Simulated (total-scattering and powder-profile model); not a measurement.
# Peak width and particle size: K₂Ni₂Mo₃O₁₂

K₂Ni₂Mo₃O₁₂ in the monoclinic space group P2₁/c; a = 7.059 Å, b = 9.104 Å, c = 20.123 Å and β = 108.1° (computed by DFT). The scattering of neutrons by spheres cut from this crystal, 1.6, 3 and 3.6 nm across, was summed over all pairs of atoms (Debye's formula). The particles keep the crystal's positions; real surfaces would relax.

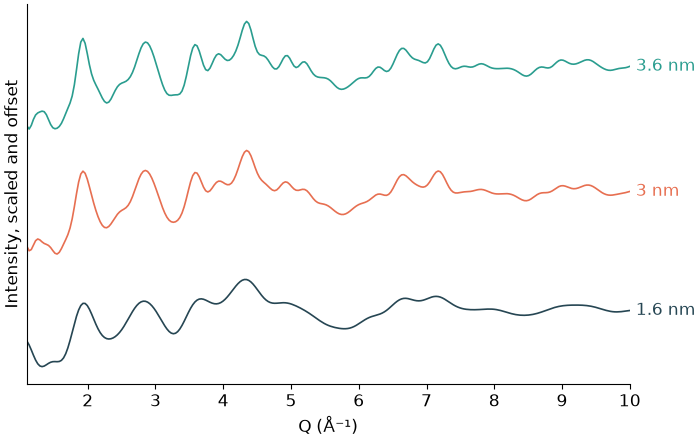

The strongest peak of the largest particle stands at 4.34 Å⁻¹. Its width at half height, counted from the valleys beside it, shrinks from 0.40 Å⁻¹ at 1.6 nm to 0.23 Å⁻¹ at 3.6 nm. A sphere of diameter D gives peaks about 7/D wide, 0.19 Å⁻¹ for 3.6 nm. The smallest particle has only 139 atoms, the largest 1526. With so few, the lines of the crystal become broad humps. The structure is taken as given: this run doesn't tell whether it is the form that the compound takes at room conditions.
